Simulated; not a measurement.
# CH2N+ (triplet): correlated methods under varied settings

Aim: run CH2N+ (triplet) at one geometry under a spread of methods and options, and see what each costs and gives.

The runs use an electronic-structure code, Gaussian basis; the settings change from run to run.

22 further runs of the same task are left out: 10 that didn't finish, 12 set aside as unsound or not needed.

### 1 The geometry

The geometry is a PBE0/def2-TZVP stationary point (not a proven minimum) of the parent state, kept for this charge and spin.

4 atoms, charge 1, spin multiplicity 3.

Atoms are counted from 1 here; the program's logs count them from 0.

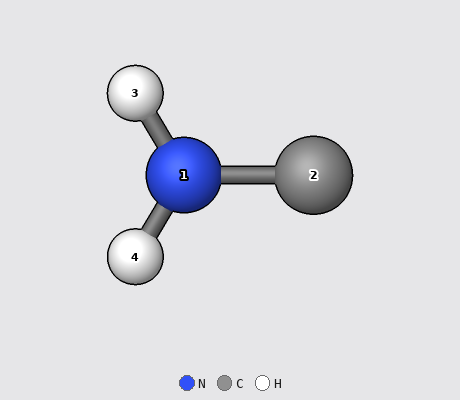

The geometry (nitrogen blue, carbon grey, hydrogen white); atoms are numbered from 1 in the order of the file.

### 2 NEVPT2(4,4)/STO-3G

Input file in.yaml:

```yaml
crystal:
  periodic: [false, false, false]
  atoms:
    - {symbol: N, position_ang: [0.000000, 0.000000, 0.548062]}
    - {symbol: C, position_ang: [0.000000, 0.000000, -0.817088]}
    - {symbol: H, position_ang: [0.000000, 0.863263, 1.060214]}
    - {symbol: H, position_ang: [0.000000, -0.863263, 1.060214]}
basis:
  gaussian: {orbitals: STO-3G}
total_charge: 1
magnetization: {spin_polarized: false, initial_magnetization: 2}
correlation: {method: sc_nevpt2, electrons: outside_noble_gas, active_space: {window: {electrons: 4, orbitals: 4}}}
scf: {lower_state_search: full}
```

Launch:

```
$ dft run in.yaml --threads 1 --pin off --events-out ev --progress --plain --max-ram 2393MiB
```

Standard output:

```text
Functional definition: HF
  name "HF"
  cite "Fock, Z. Phys. 61, 126 (1930) doi:10.1007/BF01340294"
  parent pbe
  exchange = exact_x
  correlation = 0
159 factors; integrals over basis functions are off by at most 3.0e-5 eV
mean field evaluation 1: about -2498.7774 eV, gradient 1.7e1 eV
mean field evaluation 2: about -2498.8248 eV, gradient 1.7e1 eV
mean field evaluation 4: about -2500.3401 eV, gradient 2.1e0 eV
mean field evaluation 8: about -2500.3830 eV, gradient 5.0e-2 eV
mean field evaluation 16: about -2498.7429 eV, gradient 5.4e-5 eV
mean field evaluation 32: about -2435.1510 eV, gradient 2.3e1 eV
mean field evaluation 64: about -2498.6814 eV, gradient 3.1e-2 eV
mean field evaluation 96: about -2497.3737 eV, gradient 1.6e1 eV
mean field -2500.38300512 eV, -91.8873806176 hartree, gradient 2.8e-6 eV, S^2 2.000000; 9 other end points of the search recorded, 0 dependent functions left out
reference -2500.38300512 eV, -91.8873806176 hartree; 8, 6 occupied and 4, 6 virtual orbitals, 159 factors
state -2501.58712111 eV, -91.9316310642 hartree
state -2501.58712111 eV, -91.9316310642 hartree; corrected -2503.43622569 eV, -91.9995844041 hartree
Total energy: -2503.43622569 eV, -91.9995844041 hartree
```

Run time: 0.15 s. Hardware: 1 thread of Arm Neoverse V2, shared host.

From the report: 10 determinants; active occupations 1.83, 1.00, 1.00, 0.17.

### 3 CASSCF(2,6)/cc-pVDZ

in.yaml: that of step 2 with these lines changed.

```diff
@@ -8,6 +8,6 @@
 basis:
-  gaussian: {orbitals: STO-3G}
+  gaussian: {orbitals: cc-pVDZ}
 total_charge: 1
 magnetization: {spin_polarized: false, initial_magnetization: 2}
-correlation: {method: sc_nevpt2, electrons: outside_noble_gas, active_space: {window: {electrons: 4, orbitals: 4}}}
-scf: {lower_state_search: full}
+correlation: {active_space: {window: {electrons: 2, orbitals: 6}}}
+output: {forces: true}
```

The command is unchanged.

Standard output:

```text
Functional definition: HF
  name "HF"
  cite "Fock, Z. Phys. 61, 126 (1930) doi:10.1007/BF01340294"
  parent pbe
  exchange = exact_x
  correlation = 0
355 factors; integrals over basis functions are off by at most 1.3e-3 eV
mean field evaluation 1: about -2527.0940 eV, gradient 3.9e1 eV
mean field evaluation 2: about -2527.0941 eV, gradient 3.9e1 eV
mean field evaluation 4: about -2531.2260 eV, gradient 4.4e0 eV
mean field evaluation 8: about -2531.3695 eV, gradient 1.5e-1 eV
mean field evaluation 16: about -2530.0261 eV, gradient 1.5e-1 eV
mean field evaluation 32: about -2530.0216 eV, gradient 2.5e-1 eV
mean field -2531.36975045 eV, -93.0261225050 hartree, gradient 2.3e-6 eV, S^2 2.000000; 5 other end points of the search recorded, 0 dependent functions left out
reference -2531.36975045 eV, -93.0261225050 hartree; 8, 6 occupied and 30, 32 virtual orbitals, 355 factors
state -2531.48677823 eV, -93.0304231966 hartree
the calculation of the forces begins
Total energy: -2531.48677823 eV, -93.0304231966 hartree
Atom 0 at     0.000000     0.000000     0.548062 Å, force    -0.000000    -0.000000    -6.939121 eV/Å
Atom 1 at     0.000000     0.000000    -0.817088 Å, force    -0.000000     0.000000     6.940956 eV/Å
Atom 2 at     0.000000     0.863263     1.060214 Å, force    -0.000000     0.534642    -0.000918 eV/Å
Atom 3 at     0.000000    -0.863263     1.060214 Å, force     0.000000    -0.534642    -0.000918 eV/Å
Dipole moment:    -0.000000     0.000000    -0.020273 e Å
```

Wall time 1.2 s (1 thread of Arm Neoverse V2, shared host).

From the report: 36 determinants; active occupations 1.00, 1.00, 0.00, 0.00, 0.00, 0.00.

### 4 CCSDT(Q) on UHF/STO-3G

in.yaml: that of step 3 with these lines changed.

```diff
@@ -8,6 +8,7 @@
 basis:
-  gaussian: {orbitals: cc-pVDZ}
+  gaussian: {orbitals: STO-3G}
 total_charge: 1
-magnetization: {spin_polarized: false, initial_magnetization: 2}
-correlation: {active_space: {window: {electrons: 2, orbitals: 6}}}
+magnetization: {spin_polarized: true, initial_magnetization: 2}
+correlation: {method: ccsdt_q, electrons: valence}
+scf: {lower_state_search: off}
 output: {forces: true}
```

The command is unchanged.

Standard output:

```text
Functional definition: HF
  name "HF"
  cite "Fock, Z. Phys. 61, 126 (1930) doi:10.1007/BF01340294"
  parent pbe
  exchange = exact_x
  correlation = 0
these checks for a lower state are left out or cut short: starts, cluster_reference, orbital_swaps, neighbouring_geometries, increment
188 factors; integrals over basis functions are off by at most 2.1e-8 eV
mean field evaluation 1: about -2498.6606 eV, gradient 1.4e1 eV
mean field evaluation 2: about -2498.7091 eV, gradient 1.4e1 eV
mean field evaluation 4: about -2500.3249 eV, gradient 2.8e0 eV
mean field evaluation 8: about -2501.0510 eV, gradient 5.6e-1 eV
mean field evaluation 16: about -2501.0520 eV, gradient 8.2e-7 eV
mean field -2501.05204897 eV, -91.9119675258 hartree, gradient 9.9e-7 eV, S^2 2.475995; 0 other end points of the search recorded, 0 dependent functions left out
2 core orbitals not correlated: weight in the atoms' cores, before any rotation towards them, 1.000 or more for the frozen orbitals, at most 0.000 for the correlated occupied ones
reference -2501.05204897 eV, -91.9119675258 hartree; 6, 4 occupied and 4, 6 virtual orbitals, 188 factors
second order -1.83555038 eV of doubles, -0.00000000 eV of singles
cycle   1  -2.21637533 eV  change   -3.8e-1 eV  update   6.9e-2
cycle   2  -2.57454109 eV  change   -3.6e-1 eV  update   4.8e-2
cycle   3  -2.75905725 eV  change   -1.8e-1 eV  update   3.2e-2
cycle   4  -2.84315320 eV  change   -8.4e-2 eV  update   1.9e-2
cycle   5  -2.88204169 eV  change   -3.9e-2 eV  update   1.2e-2
cycle   6  -2.91465034 eV  change   -3.3e-2 eV  update   7.9e-3
cycle   7  -2.93277159 eV  change   -1.8e-2 eV  update   4.4e-3
cycle   8  -2.94350884 eV  change   -1.1e-2 eV  update   2.0e-3
cycle   9  -2.94406606 eV  change   -5.6e-4 eV  update   7.8e-4
cycle  10  -2.94393360 eV  change    1.3e-4 eV  update   4.0e-4
cycle  11  -2.94398379 eV  change   -5.0e-5 eV  update   2.2e-4
cycle  12  -2.94390959 eV  change    7.4e-5 eV  update   8.1e-5
cycle  13  -2.94390762 eV  change    2.0e-6 eV  update   2.7e-5
cycle  14  -2.94389751 eV  change    1.0e-5 eV  update   1.1e-5
cycle  15  -2.94391120 eV  change   -1.4e-5 eV  update   4.5e-6
cycle  16  -2.94391833 eV  change   -7.1e-6 eV  update   1.7e-6
cycle  17  -2.94391931 eV  change   -9.8e-7 eV  update   6.6e-7
cycle  18  -2.94391858 eV  change    7.3e-7 eV  update   3.1e-7
cycle  19  -2.94391772 eV  change    8.6e-7 eV  update   1.7e-7
cycle  20  -2.94391756 eV  change    1.6e-7 eV  update   1.1e-7
perturbative correction -0.00554282 eV, -0.0002036949 hartree
the calculation of the forces begins
Total energy: -2504.00150936 eV, -92.0203581957 hartree
Atom 0 at     0.000000     0.000000     0.548062 Å, force     0.000000    -0.000000    -5.887780 eV/Å
Atom 1 at     0.000000     0.000000    -0.817088 Å, force    -0.000000     0.000000     2.053995 eV/Å
Atom 2 at     0.000000     0.863263     1.060214 Å, force     0.000000     3.189957     1.916893 eV/Å
Atom 3 at     0.000000    -0.863263     1.060214 Å, force    -0.000000    -3.189957     1.916893 eV/Å
Dipole moment:    -0.000000     0.000000     0.135000 e Å
Checks for a lower state left out: starts, cluster_reference, orbital_swaps, neighbouring_geometries, increment
```

It took 3.5 s on 1 thread of Arm Neoverse V2, shared host.

From the report: ⟨S²⟩ of the determinant 2.476 (pure triplet: 2.00); correlation -2.9495 eV; T1 0.061; largest double amplitude 0.20.

### 5 BCCD on UHF/cc-pVDZ

in.yaml: that of step 4 with these lines changed.

```diff
@@ -8,7 +8,6 @@
 basis:
-  gaussian: {orbitals: STO-3G}
+  gaussian: {orbitals: cc-pVDZ}
 total_charge: 1
 magnetization: {spin_polarized: true, initial_magnetization: 2}
-correlation: {method: ccsdt_q, electrons: valence}
+correlation: {method: bccd, electrons: outside_noble_gas}
 scf: {lower_state_search: off}
-output: {forces: true}
```

Same command.

Standard output:

```text
Functional definition: HF
  name "HF"
  cite "Fock, Z. Phys. 61, 126 (1930) doi:10.1007/BF01340294"
  parent pbe
  exchange = exact_x
  correlation = 0
these checks for a lower state are left out or cut short: stability, starts, cluster_reference, orbital_swaps, neighbouring_geometries, increment
355 factors; integrals over basis functions are off by at most 1.3e-3 eV
mean field evaluation 1: about -2527.0051 eV, gradient 3.0e1 eV
mean field evaluation 2: about -2527.0053 eV, gradient 3.0e1 eV
mean field evaluation 4: about -2531.2840 eV, gradient 3.5e0 eV
mean field evaluation 8: about -2531.6900 eV, gradient 9.8e-1 eV
mean field evaluation 16: about -2531.8203 eV, gradient 2.3e-6 eV
mean field -2531.82034947 eV, -93.0426817136 hartree, gradient 2.3e-6 eV, S^2 2.393694; 0 other end points of the search recorded, 0 dependent functions left out
2 core orbitals not correlated: weight in the atoms' cores, before any rotation towards them, 1.000 or more for the frozen orbitals, at most 0.000 for the correlated occupied ones
reference -2531.82034947 eV, -93.0426817136 hartree; 6, 4 occupied and 30, 32 virtual orbitals, 355 factors
second order -5.69675146 eV of doubles, -0.00000000 eV of singles
cycle   1  -6.16262210 eV  change   -4.7e-1 eV  update   8.0e-2
cycle   2  -6.53116773 eV  change   -3.7e-1 eV  update   4.9e-2
cycle   3  -6.69391741 eV  change   -1.6e-1 eV  update   3.7e-2
cycle   4  -6.66806409 eV  change    2.6e-2 eV  update   2.3e-2
cycle   5  -6.66361365 eV  change    4.5e-3 eV  update   1.2e-2
cycle   6  -6.65971731 eV  change    3.9e-3 eV  update   5.7e-3
cycle   7  -6.65227248 eV  change    7.4e-3 eV  update   2.3e-3
cycle   8  -6.65833137 eV  change   -6.1e-3 eV  update   1.2e-3
cycle   9  -6.65602577 eV  change    2.3e-3 eV  update   7.0e-4
cycle  10  -6.66034083 eV  change   -4.3e-3 eV  update   3.8e-4
cycle  11  -6.65931327 eV  change    1.0e-3 eV  update   1.7e-4
cycle  12  -6.65955026 eV  change   -2.4e-4 eV  update   6.3e-5
cycle  13  -6.65951652 eV  change    3.4e-5 eV  update   2.3e-5
cycle  14  -6.65949985 eV  change    1.7e-5 eV  update   8.5e-6
cycle  15  -6.65950485 eV  change   -5.0e-6 eV  update   4.2e-6
Total energy: -2538.47985432 eV, -93.2874140029 hartree
Checks for a lower state left out: stability, starts, cluster_reference, orbital_swaps, neighbouring_geometries, increment
```

Run time: 0.54 s. Hardware: 1 thread of Arm Neoverse V2, shared host.

From the report: ⟨S²⟩ of the determinant 2.394 (pure triplet: 2.00); correlation -6.6595 eV; largest double amplitude 0.12.

### 6 CCSDT(Q) on UHF/6-31G

in.yaml: that of step 5 with these lines changed.

```diff
@@ -8,6 +8,5 @@
 basis:
-  gaussian: {orbitals: cc-pVDZ}
+  gaussian: {orbitals: 6-31G}
 total_charge: 1
 magnetization: {spin_polarized: true, initial_magnetization: 2}
-correlation: {method: bccd, electrons: outside_noble_gas}
-scf: {lower_state_search: off}
+correlation: {method: ccsdt_q, electrons: valence}
```

The command is unchanged.

Standard output:

```text
Functional definition: HF
  name "HF"
  cite "Fock, Z. Phys. 61, 126 (1930) doi:10.1007/BF01340294"
  parent pbe
  exchange = exact_x
  correlation = 0
515 factors; integrals over basis functions are off by at most 2.0e-7 eV
mean field evaluation 1: about -2526.4001 eV, gradient 2.8e1 eV
mean field evaluation 2: about -2526.4055 eV, gradient 2.8e1 eV
mean field evaluation 4: about -2530.2404 eV, gradient 3.3e0 eV
mean field evaluation 8: about -2530.7568 eV, gradient 9.1e-1 eV
mean field evaluation 16: about -2526.4000 eV, gradient 2.8e1 eV
mean field evaluation 32: about -2528.8507 eV, gradient 9.0e-5 eV
mean field evaluation 64: about -2528.0155 eV, gradient 3.3e-2 eV
mean field evaluation 96: about -2528.3130 eV, gradient 1.8e-1 eV
mean field evaluation 128: about -2520.4713 eV, gradient 1.7e-3 eV
mean field evaluation 160: about -2528.3132 eV, gradient 1.8e-3 eV
mean field evaluation 192: about -2528.8494 eV, gradient 4.2e-2 eV
mean field evaluation 224: about -2528.0159 eV, gradient 2.0e-1 eV
mean field evaluation 256: about -2530.8234 eV, gradient 3.2e-4 eV
mean field evaluation 288: about -2528.3084 eV, gradient 4.5e-2 eV
mean field -2530.82342236 eV, -93.0060453180 hartree, gradient 3.4e-6 eV, S^2 2.417249; 8 other end points of the search recorded, 0 dependent functions left out
determinant -2530.82342236 eV, -93.0060453180 hartree, with singles and doubles -2535.31284419 eV, -93.1710285271 hartree
determinant -2528.85066733 eV, -92.9335479078 hartree, with singles and doubles -2532.93402494 eV, -93.0836085322 hartree
determinant -2528.31315142 eV, -92.9137945625 hartree, with singles and doubles -2532.46133130 eV, -93.0662373613 hartree
determinant -2528.01548034 eV, -92.9028553520 hartree, with singles and doubles -2531.96711681 eV, -93.0480753137 hartree
2 core orbitals not correlated: weight in the atoms' cores, before any rotation towards them, 1.000 or more for the frozen orbitals, at most 0.000 for the correlated occupied ones
reference -2530.82342236 eV, -93.0060453180 hartree; 6, 4 occupied and 14, 16 virtual orbitals, 515 factors
second order -3.64458624 eV of doubles, -0.00000000 eV of singles
cycle   1  -3.93706254 eV  change   -2.9e-1 eV  update   7.9e-2
cycle   2  -4.30893147 eV  change   -3.7e-1 eV  update   4.6e-2
cycle   3  -4.52372069 eV  change   -2.1e-1 eV  update   3.5e-2
cycle   4  -4.59090095 eV  change   -6.7e-2 eV  update   2.1e-2
cycle   5  -4.60849145 eV  change   -1.8e-2 eV  update   1.1e-2
cycle   6  -4.63776720 eV  change   -2.9e-2 eV  update   8.3e-3
cycle   7  -4.64918033 eV  change   -1.1e-2 eV  update   5.0e-3
cycle   8  -4.66214326 eV  change   -1.3e-2 eV  update   2.5e-3
cycle   9  -4.66533887 eV  change   -3.2e-3 eV  update   1.1e-3
cycle  10  -4.66468972 eV  change    6.5e-4 eV  update   4.8e-4
cycle  11  -4.66526791 eV  change   -5.8e-4 eV  update   2.4e-4
cycle  12  -4.66512256 eV  change    1.5e-4 eV  update   1.4e-4
cycle  13  -4.66510854 eV  change    1.4e-5 eV  update   6.0e-5
cycle  14  -4.66510198 eV  change    6.6e-6 eV  update   2.8e-5
cycle  15  -4.66506960 eV  change    3.2e-5 eV  update   1.2e-5
cycle  16  -4.66506936 eV  change    2.4e-7 eV  update   4.5e-6
cycle  17  -4.66507158 eV  change   -2.2e-6 eV  update   2.2e-6
cycle  18  -4.66507428 eV  change   -2.7e-6 eV  update   1.1e-6
cycle  19  -4.66507444 eV  change   -1.6e-7 eV  update   6.2e-7
cycle  20  -4.66507333 eV  change    1.1e-6 eV  update   3.6e-7
cycle  21  -4.66507251 eV  change    8.2e-7 eV  update   2.3e-7
cycle  22  -4.66507165 eV  change    8.7e-7 eV  update   1.5e-7
cycle  23  -4.66507159 eV  change    5.9e-8 eV  update   7.4e-8
perturbative correction -0.01799038 eV, -0.0006611343 hartree
Total energy: -2535.50648433 eV, -93.1781446710 hartree
```

Run time: 3.5 s. Hardware: 1 thread of Arm Neoverse V2, shared host.

From the report: ⟨S²⟩ of the determinant 2.417 (pure triplet: 2.00); correlation -4.6831 eV; T1 0.060; largest double amplitude 0.17.

### 7 All runs side by side

Where basis and cores are those of an earlier UCCSDT(Q)/cc-pVDZ run (-2538.8043 eV), and the state is the same kind, the miss against it is given.

```tsv
level	correlated	functions	energy (eV)	from UCCSDT(Q) (meV)	time
NEVPT2(4,4)/STO-3G	outside noble gas	12	-2503.4362		0.15 s
CASSCF(2,6)/cc-pVDZ		38	-2531.4868	7317.5	1.2 s
CCSDT(Q) on UHF/STO-3G	valence	12	-2504.0015		3.5 s
BCCD on UHF/cc-pVDZ	outside noble gas	38	-2538.4799	324.5	0.54 s
CCSDT(Q) on UHF/6-31G	valence	22	-2535.5065		3.5 s
```

### 8 Summary of results

| quantity | value |
| --- | --- |
| runs | 5 |
| quickest | NEVPT2(4,4)/STO-3G, 0.15 s |
| slowest | CCSDT(Q) on UHF/6-31G, 3.5 s |

Total energies in different bases, with other cores or another treatment of relativity can't be set against each other. CCSDT(Q) on UHF/6-31G took 24 times as long as NEVPT2(4,4)/STO-3G; the jobs differ in more than the method. Hartree-Fock, CASSCF and CASCI lack dynamic correlation by design.
